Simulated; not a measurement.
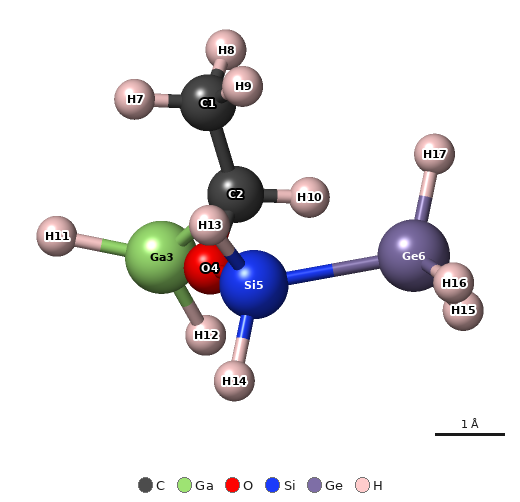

Fig. 1: The input geometry (ball-and-stick view, seen at a tilt; atoms are numbered from 1 in the order of the input). Sticks mark near contacts.

Single-point calculation of C2H11GaGeOSi

C2H11GaGeOSi, multiplicity 5, computed with UKS PBE0-DH/cc-pVDZ.

Some settings of this run were made unusual or wrong on purpose. The geometry comes from this level: PBE0-D4/def2-TZVP.

**Input file**
```yaml
crystal:
  periodic: [false, false, false]
  atoms:
    - {symbol: C, position_ang: [1.477910, 0.062137, 1.243337]}
    - {symbol: C, position_ang: [0.659685, -0.824209, 0.343696]}
    - {symbol: Ga, position_ang: [1.500544, -2.311341, -0.665434]}
    - {symbol: O, position_ang: [0.402238, -0.197259, -0.947280]}
    - {symbol: Si, position_ang: [-0.530766, 1.149211, -1.187140]}
    - {symbol: Ge, position_ang: [-2.470252, 1.103191, 0.202322]}
    - {symbol: H, position_ang: [2.436926, 0.318162, 0.786641]}
    - {symbol: H, position_ang: [1.679501, -0.453971, 2.185961]}
    - {symbol: H, position_ang: [0.957297, 0.996641, 1.487182]}
    - {symbol: H, position_ang: [-0.301364, -1.071727, 0.807778]}
    - {symbol: H, position_ang: [3.013460, -2.155749, -1.054168]}
    - {symbol: H, position_ang: [0.599424, -3.467697, -1.220708]}
    - {symbol: H, position_ang: [0.234426, 2.397165, -0.907878]}
    - {symbol: H, position_ang: [-0.901866, 1.138138, -2.624072]}
    - {symbol: H, position_ang: [-3.261193, -0.204408, 0.026990]}
    - {symbol: H, position_ang: [-3.392608, 2.277888, -0.167924]}
    - {symbol: H, position_ang: [-2.103342, 1.243818, 1.690684]}
basis:
  gaussian: {orbitals: cc-pVDZ}
magnetization: {spin_polarized: true, initial_magnetization: 4}
hamiltonian: {xc: {name: PBE0-DH}}
```

Run as:
```bash
dft run in.yaml --threads 2 --pin off --events-out ev --progress --plain --max-ram 32768MiB --backend cpu
```

**Output**
```
Functional definition: PBE0-DH
  name "PBE0-DH"
  cite "Brémond & Adamo, J. Chem. Phys. 135, 024106 (2011) doi:10.1063/1.3604569"
  cite "Perdew, Burke & Ernzerhof, Phys. Rev. Lett. 77, 3865 (1996) doi:10.1103/PhysRevLett.77.3865"
  parameter a = 1/2
  parameter c = 1/8
  exchange = (1 - a)*pbe_x + a*exact_x
  correlation = (1 - c)*pbe_c + c*(mp2_os + mp2_ss)
1690 factors; integrals over basis functions are off by at most 1.1e-3 eV
mean field evaluation 1: about -121023.9709 eV, gradient 2.8e1 eV
mean field evaluation 2: about -121024.0276 eV, gradient 2.8e1 eV
mean field evaluation 4: about -121027.9008 eV, gradient 9.0e0 eV
mean field evaluation 8: about -121028.3722 eV, gradient 5.8e-1 eV
mean field evaluation 16: about -121028.3895 eV, gradient 1.0e-2 eV
mean field evaluation 32: about -121028.3895 eV, gradient 5.8e-5 eV
mean field -121028.38951510 eV, -4447.7112786911 hartree, gradient 6.4e-6 eV, S^2 6.012694; 7 other end points of the search recorded, 0 dependent functions left out
26 core orbitals not correlated: weight in the atoms' cores, before any rotation towards them, 1.000 or more for the frozen orbitals, at most 0.000 for the correlated occupied ones
reference -121028.38954505 eV, -4447.7112797917 hartree; 30, 26 occupied and 113, 117 virtual orbitals, 1690 factors
second order -27.15437864 eV of doubles, -0.00000000 eV of singles
Total energy: -121031.78384238 eV, -4447.8360179178 hartree
```

**What the run reported**

```tsv
quantity	value
outcome	converged
total energy	−121031.7838 eV
mean-field energy	−121028.3895 eV
⟨S²⟩	6.013
SCF solution under orbital rotations	stable
hardware	2 CPU threads, shared host
wall time	41 s (CPU time 78 s)
peak memory	0.95 GiB
```

**What went wrong**

The input was spoiled on purpose: spin. The run converged all the same; its numbers are those of the faulty input and shouldn't be used.

Hardware: 2 threads of AMD EPYC 7R13. The machine was shared, and the program was a development build.
